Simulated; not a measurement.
## Single-point calculation of Ti₃AlC₂

System: Ti₃AlC₂ (P6₃/mmc, 12 atoms in the cell).
Method: DFT r2SCAN, scalar-relativistic, plane waves, PAW, no spin polarisation.

The structure derives from an entry of the Crystallography Open Database. Figures and captions count atoms from 1; the log counts them from 0 in places.

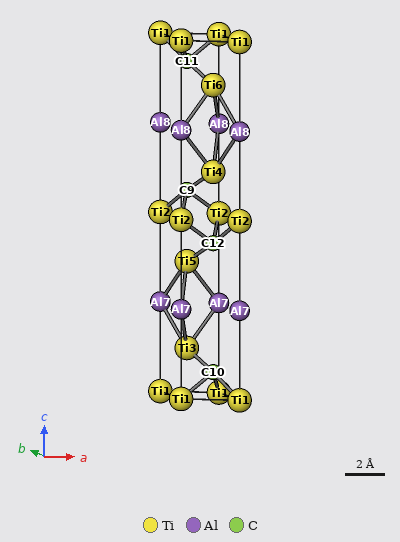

Fig. 1: The structure as given in the input (ball-and-stick view of the cell of the calculation, seen slightly off an axis; atoms are numbered from 1 in the order of the input). An atom can appear more than once, as a periodic image.

### Input file
```yaml
crystal:
  lattice:
    - [3.072, 0.0, 0.0]
    - [-1.536, 2.6604300404, 0.0]
    - [0.0, 0.0, 18.73]
  atoms:
    - { symbol: Ti, position: [0.0, 0.0, 0.0] }
    - { symbol: Ti, position: [0.0, 0.0, 0.5] }
    - { symbol: Ti, position: [0.3333333333, 0.6666666667, 0.129] }
    - { symbol: Ti, position: [0.6666666667, 0.3333333333, 0.629] }
    - { symbol: Ti, position: [0.3333333333, 0.6666666667, 0.371] }
    - { symbol: Ti, position: [0.6666666667, 0.3333333333, 0.871] }
    - { symbol: Al, position: [0.0, 0.0, 0.25] }
    - { symbol: Al, position: [0.0, 0.0, 0.75] }
    - { symbol: C, position: [0.3333333333, 0.6666666667, 0.5701] }
    - { symbol: C, position: [0.6666666667, 0.3333333333, 0.0701] }
    - { symbol: C, position: [0.3333333333, 0.6666666667, 0.9299] }
    - { symbol: C, position: [0.6666666667, 0.3333333333, 0.4299] }
basis:
  ecutwfc: 500
kpoints:
  mp_grid: { grid: [6, 6, 1] }
hamiltonian:
  xc: r2scan
scf:
  occupations: { method: gaussian, width: 0.1 }
output:
  forces: true
  stress: true
  eigenvalues: true
```

Launch command:
```bash
dft run input.yaml --threads 4 --pin off --max-ram 10240MiB --backend cpu --events-out ev --progress --plain --runs-dir out
```

### Output
```
Engine: dft, x86_64-unknown-linux-gnu
Pseudopotentials: kind: paw
Pseudopotential: Ti, paw, valence charge 12, recommended cutoff 500 eV (meta_gga), Ti.paw
Pseudopotential: Al, paw, valence charge 3, recommended cutoff 500 eV (meta_gga), Al.paw
Pseudopotential: C, paw, valence charge 4, recommended cutoff 500 eV (meta_gga), C.paw
Functional definition: r2SCAN
  parameter k0 = 0.174
  parameter k1 = 0.065
  parameter a1 = 4.9479
  exchange = r2scan_x(k0 = k0, k1 = k1, a1 = a1)
  correlation = r2scan_c
Crystal: 12 atoms, lattice volume = 153.077 Å³
Basis set: ecut = 500 eV, 3909 PW (Γ), exchange–correlation on 96×96×576 points (64 copies of the dense FFT grid, shifted against one another)
Bands: 59, of which v1, the nominal top of the filled ones, is band 47 counted from 1 (46 counted from 0)
Symmetry: 24 space group operations
Space group: P63/mmc (ITA 194), of the structure as read, at distance tolerance 5.3e-5 Å
k-points: 7 of 36
Non-local potential: Ti, projectors of the file, l = 0: 3, l = 1: 2, l = 2: 3, l = 3: 1
Non-local potential: Al, projectors of the file, l = 0: 2, l = 1: 2, l = 2: 1
Non-local potential: C, projectors of the file, l = 0: 2, l = 1: 2, l = 2: 1
PAW form: soft (Blöchl's): semilocal exchange-correlation on the pseudo side does not see the compensation charge
PAW frozen core: Ti, regenerated for the run's functional (the file was generated under x = pbe(κ = 0.804, μ = 0.2195149727645171), c = pbe(β = 0.06672455060314922))
PAW frozen core: Al, regenerated for the run's functional (the file was generated under x = pbe(κ = 0.804, μ = 0.2195149727645171), c = pbe(β = 0.06672455060314922))
PAW frozen core: C, regenerated for the run's functional (the file was generated under x = pbe(κ = 0.804, μ = 0.2195149727645171), c = pbe(β = 0.06672455060314922))
PAW one-centre angular grid: Ti, 590 points (default); XC on 160 Gauss nodes
PAW one-centre angular grid: Al, 302 points (default); XC on 160 Gauss nodes
PAW one-centre angular grid: C, 302 points (default); XC on 239 of its mesh's 2573 points in the sphere
Initial density: superposition of atomic densities (neutral atoms: chi_scale 0, normalization atom), corrected by the library's trained network
Initial wavefunctions: pseudopotential atomic-orbital guess
Functional: x = r2scan, c = r2scan; τ floored in thin density (d = 2e-4 eV/Å³)
SCF iter   1: F=—  HF=-17124.128073 eV  |F-HF|=—  |Δ(HF+E_count)|=         —  Δρ=1.61e-2  dr2=4.65e-1  dr2_τ=6.14e-1  ethr=1.77e-3  ⟨swp⟩=5.3  Hψ=1649  notcnv=0  defer=1
preconditioner: auto → Kerker (q_TF=auto, 2.515 Å⁻¹)  [metal: Δε(μ)=0.120 eV  Ē_g=6.422 eV  σ=0.100 eV  W_gap=0.48  n_scr=44 (ndim 8)  ℏωp=20.4 eV  f_vac=0.000  D(μ)=4.19/eV (n_scr^D=12)]
SCF iter   2: F=—  HF=-17124.333080 eV  |F-HF|=—  |Δ(HF+E_count)|=   2.05e-1  Δρ=4.50e-3  dr2=2.80e-2  dr2_τ=9.10e-3  ethr=4.95e-4  ⟨swp⟩=3.4  Hψ=858  notcnv=0  defer=38
SCF iter   3: F=—  HF=-17124.338406 eV  |F-HF|=—  |Δ(HF+E_count)|=   5.33e-3  Δρ=2.70e-3  dr2=1.02e-2  dr2_τ=5.31e-4  ethr=2.98e-5  ⟨swp⟩=1.6  Hψ=392  notcnv=0  defer=38
SCF iter   4: F=—  HF=-17124.341962 eV  |F-HF|=—  |Δ(HF+E_count)|=   3.56e-3  Δρ=1.36e-3  dr2=8.70e-3  dr2_τ=2.58e-4  ethr=1.08e-5  ⟨swp⟩=2.0  Hψ=527  notcnv=0  defer=38
SCF iter   5: F=—  HF=-17124.341429 eV  |F-HF|=—  |Δ(HF+E_count)|=   5.33e-4  Δρ=3.98e-4  dr2=9.23e-4  dr2_τ=1.11e-5  ethr=9.25e-6  ⟨swp⟩=2.0  Hψ=440  notcnv=0  defer=38
SCF iter   6: F=—  HF=-17124.341402 eV  |F-HF|=—  |Δ(HF+E_count)|=   2.76e-5  Δρ=2.06e-4  dr2=1.48e-4  dr2_τ=9.41e-6  ethr=9.82e-7  ⟨swp⟩=2.0  Hψ=534  notcnv=0  defer=38
SCF iter   7: F=—  HF=-17124.341390 eV  |F-HF|=—  |Δ(HF+E_count)|=   1.12e-5  Δρ=8.67e-5  dr2=2.86e-5  dr2_τ=3.45e-7  ethr=1.57e-7  ⟨swp⟩=2.0  Hψ=425  notcnv=0  defer=38
SCF iter   8: F=—  HF=-17124.341366 eV  |F-HF|=—  |Δ(HF+E_count)|=   2.41e-5  Δρ=1.20e-5  dr2=2.41e-7  dr2_τ=1.09e-8  ethr=3.04e-8  ⟨swp⟩=2.0  Hψ=526  notcnv=0  defer=38
SCF iter   9: F=-17124.341366 eV  HF=-17124.341366 eV  |F-HF|=1.03e-9  |Δ(HF+E_count)|=   2.89e-8  Δρ=2.52e-6  dr2=9.05e-9  dr2_τ=5.26e-10  ethr=1.06e-10  ⟨swp⟩=10.6  Hψ=1698  notcnv=0
SCF 1 converged in 9 iterations: F = -17124.341366 eV  dr2 = 9.05e-9
  greatest PAW one-centre occupation: 1.001 electrons in one spin orbital (limit 2), on the Ti atom at site 1 (counted from 0), in its partial waves of l = 1
```

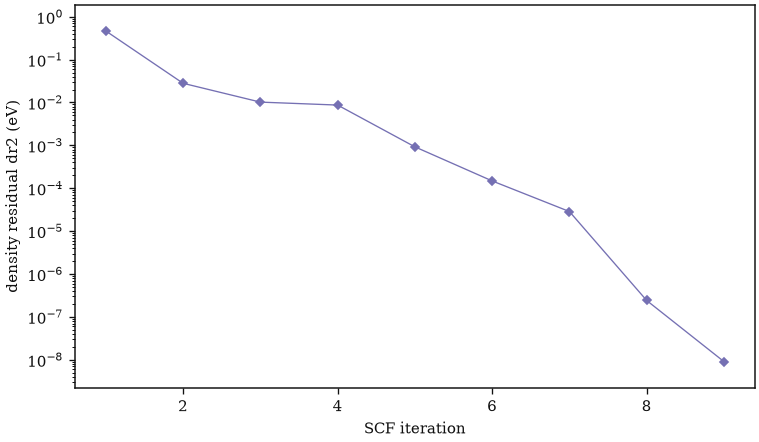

Fig. 2: Convergence of the self-consistent field: density residual dr2 against the SCF iteration. The residual falls at every step.

```
SCF converged after 9 iterations
Free energy (F): -17124.341366 eV
Harris-Foulkes:  -17124.341366 eV  (|F-HF|=1.03e-9)
Internal energy: -17124.318848 eV  (E = F + TS)
E sigma→0 (E₀):  -17124.330107 eV
Entropy (-TS):   -0.022518 eV (-1.877 meV/atom)
Fermi energy:    12.420230 eV
--- Per-component energies (eV) ---
  E_band       = -979.568882
  E_kinetic    = 2040.282338
  E_local      = -8524.267936  (includes V_loc(G=0)·N_el)
  E_nonlocal   = 157.521471
  E_hartree    = 3755.678664
  E_xc         = -827.955423
  E_vxc        = -1130.199351  (∫ρ·V_xc dr)
  E_paw        = -7684.076233  (= ΣΔE_a)
  E_vpaw       = -1104.923547  (= ΣTr[D̂ρ^β])
  E_aug_tail   = 0.000569  (compensation charges beyond the density's cutoff)
  E_vtau       = 70.658848  (kinetic-family band-sum trace: ∫τ·v_τ [+ j·A + Jᵃ·Aᵃ] dr)
  E_ewald      = -6039.762245
  E_core_change = -1.740054  (= ΣΔE_core)
  E_smearing   = -0.022518  (= −TS)
  E_closure    = 0.000000  (closes the sum)
  Σ components = -17124.341366   (vs F -17124.341366, Δ=0.00e0)
--- Forces (eV/Å), atoms counted from 1 ---
  atom   1  Ti    -0.00000000     0.00000000     0.00000000
  atom   2  Ti     0.00000000     0.00000000    -0.00000000
  atom   3  Ti     0.00000000    -0.00000000    -0.62573464
  atom   4  Ti     0.00000000     0.00000000    -0.62573464
  atom   5  Ti     0.00000000    -0.00000000     0.62573464
  atom   6  Ti     0.00000000     0.00000000     0.62573464
  atom   7  Al     0.00000000     0.00000000     0.00000000
  atom   8  Al     0.00000000    -0.00000000     0.00000000
  atom   9  C     -0.00000000    -0.00000000     0.04352947
  atom  10  C      0.00000000     0.00000000     0.04352947
  atom  11  C     -0.00000000    -0.00000000    -0.04352947
  atom  12  C      0.00000000     0.00000000    -0.04352947
  max |Σ_I F_I| component: 7.98e-17 eV/Å
--- Stress (GPa, compression-positive) ---
       -1.544862      -0.000000       0.000000
        0.000000      -1.544862       0.000000
        0.000000       0.000000      -4.576759
  P = ⅓ Tr σ = -2.5555 GPa (-25.555 kbar)
--- Band table (eV; the first three rows and the last of 7) ---
  k-point 0: bands = ["-46.7795", "-46.7795", "-46.6712", "-46.6712", "-46.6604", "-46.6604", "-22.2104", "-22.2093", "-21.9640", "-21.9612", "-21.7919", "-21.7919", "-21.7919", "-21.7919", "-21.7801", "-21.7784", "-21.6861", "-21.6861", "-21.6861", "-21.6861", "-21.6814", "-21.6814", "-21.6813", "-21.6813", "-0.3046", "-0.2775", "1.0754", "1.1552", "4.0647", "4.2997", "6.4623", "7.0846", "8.4942", "9.5706", "9.5706", "9.5723", "9.5723", "9.5742", "10.3431", "10.8019", "10.8019", "10.8069", "10.8069", "11.1834", "12.9086", "13.0778", "13.2222", "13.2222", "13.2320", "13.2320", "14.0547", "14.0547", "14.0781", "14.0781", "14.3010", "14.3010", "14.3505", "14.3505", "15.1625"]
  k-point 1: bands = ["-46.7656", "-46.7656", "-46.6594", "-46.6594", "-46.6509", "-46.6508", "-22.1763", "-22.1754", "-21.9849", "-21.9831", "-21.8551", "-21.8545", "-21.8181", "-21.8181", "-21.8067", "-21.8054", "-21.7712", "-21.7708", "-21.7463", "-21.7460", "-21.7069", "-21.7069", "-21.6963", "-21.6963", "0.1582", "0.1780", "1.3045", "1.3505", "4.6285", "4.7541", "7.0750", "7.5579", "8.2637", "8.9507", "9.3363", "9.7001", "9.7018", "9.7321", "9.8066", "9.9125", "10.6747", "10.6790", "10.8164", "11.1782", "12.4229", "12.4721", "12.8598", "13.1779", "13.3659", "13.5700", "13.5980", "13.6021", "14.0473", "14.0903", "14.2300", "14.4327", "14.4609", "14.5012", "15.1853"]
  k-point 2: bands = ["-46.7374", "-46.7374", "-46.6357", "-46.6357", "-46.6319", "-46.6319", "-22.1268", "-22.1266", "-22.1180", "-22.1174", "-21.9628", "-21.9626", "-21.9206", "-21.9192", "-21.8689", "-21.8689", "-21.8630", "-21.8616", "-21.7912", "-21.7904", "-21.7482", "-21.7482", "-21.7272", "-21.7272", "1.1783", "1.1838", "1.7085", "1.7168", "6.1474", "6.2415", "7.5062", "7.8173", "8.2070", "8.5197", "8.6734", "9.0218", "9.5426", "9.6604", "9.6641", "9.7129", "10.5685", "10.5772", "10.9253", "11.1409", "11.3401", "11.4692", "11.7827", "11.8738", "13.6293", "13.9871", "14.0807", "14.3546", "14.4654", "14.6131", "14.6527", "14.7422", "14.9795", "14.9877", "15.0045"]
  k-point 6: bands = ["-46.7160", "-46.7160", "-46.6179", "-46.6179", "-46.6179", "-46.6179", "-22.0964", "-22.0964", "-22.0962", "-22.0962", "-22.0602", "-22.0600", "-21.9419", "-21.9419", "-21.9416", "-21.9416", "-21.9208", "-21.9204", "-21.8427", "-21.8427", "-21.8415", "-21.8415", "-21.8083", "-21.8081", "2.0167", "2.0167", "2.0168", "2.0168", "7.7517", "7.7585", "8.4101", "8.4101", "8.4815", "8.4815", "8.8285", "8.8563", "9.3659", "9.3659", "9.5480", "9.5480", "9.8966", "9.9406", "10.7222", "10.7222", "10.9837", "10.9837", "11.3856", "11.4326", "12.6841", "12.6841", "14.3455", "14.4888", "14.4888", "14.6017", "14.7321", "14.7321", "15.0951", "15.3779", "15.3779"]
```

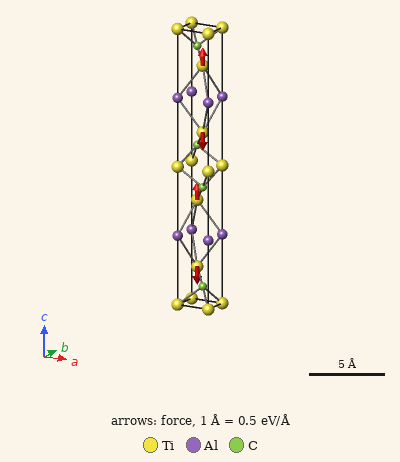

Fig. 3: Forces on the atoms as red arrows (ball-and-stick view of the cell of the calculation, seen slightly off an axis); the smallest are left out. The largest act on Ti3, Ti4, Ti5, Ti6 (0.63 eV/Å). Atoms are counted from 1 in the order of the input and aren't labelled in the picture. The geometry is not a stationary point of this energy.

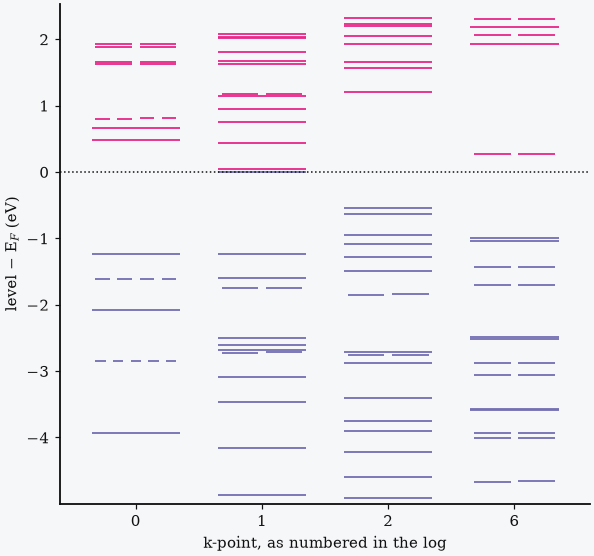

Fig. 4: Kohn–Sham levels near the Fermi level (dotted) at the few k-points that the log prints; levels within 0.02 eV of each other stand side by side. The system is metallic on the full mesh.

### Results in brief

```json
{"quantity": "outcome", "value": "converged"}
{"quantity": "space group (tolerance 0.01 Å)", "value": "P6₃/mmc (194)"}
{"quantity": "electrons treated", "value": "94"}
{"quantity": "free energy", "value": "−17124.3414 eV"}
{"quantity": "Fermi energy", "value": "12.420 eV"}
{"quantity": "gap on the k-point mesh", "value": "none (metallic)"}
{"quantity": "pressure", "value": "−2.56 GPa"}
{"quantity": "largest force (length of the vector)", "value": "0.626 eV/Å"}
{"quantity": "hardware", "value": "4 threads of Intel Xeon @ 2.50GHz (Skylake/Cascade Lake), 189 GiB of memory available, shared host"}
{"quantity": "wall time", "value": "9.1 s (CPU time 23 s)"}
{"quantity": "peak memory", "value": "0.91 GiB"}
```
